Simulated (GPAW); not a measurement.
# The Ti K edge of TiPd₃ with and without a core hole

TiPd₃, cubic, space group Pm3̄m (No. 221), with a = 3.820 Å. The nearest neighbours of the Ti atom in question are 12 Pd at 2.70 Å. GPAW gave the spectrum, with LDA and dipole transitions into the empty bands. Each line is drawn as a Gaussian of 0.94 eV full width that widens to 3.5 eV at 25 eV.

Both curves are for the same site and scaled to the same mean over the first 20 eV, so a change of the whole doesn't show. Each counts energy from its own Fermi level.

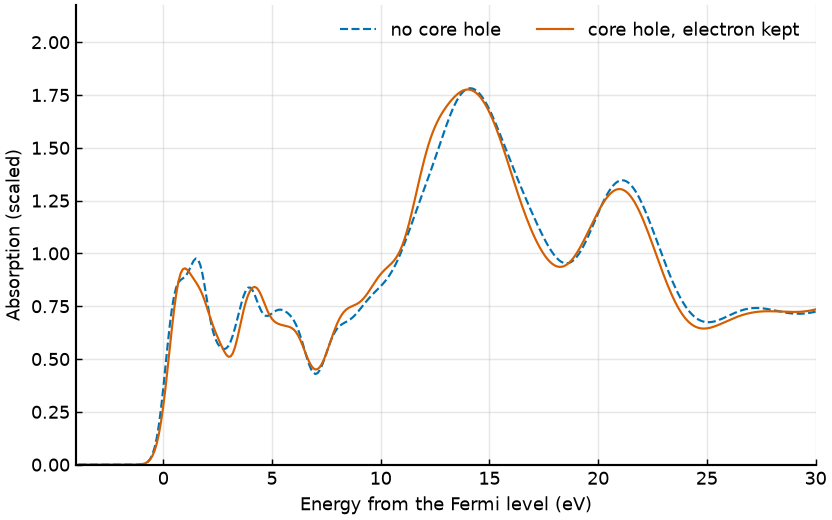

Point by point the curves differ by up to 9 % of the greatest height. In a metal the hole can pull levels below the Fermi level, where they fill and no longer absorb. A strong maximum stays near 14.0 eV. Quadrupole transitions into the 3d states, which add to the pre-edge, are left out. The holes repeat every 6.6 Å, close enough that they may still act on each other.

Values given without a source come from calculations.

Wall times of the underlying runs (GPAW, LDA, TiPd3, cutoff 430 eV), all on 4 MPI ranks of Arm Neoverse V1, shared host:

| run | atoms | k-mesh | spectrum's k-mesh | empty bands | core hole | wall time |
| --- | --- | --- | --- | --- | --- | --- |
| SCF | 4 | 7×7×7 | – | – | – | 9.6 s |
| core-level spectrum | 4 | 9×9×9 | 7×7×7 | 56 | – | 35 s |
| core-level spectrum | 16 | 5×5×5 | 5×5×5 | 215 | XCH | 6 min |
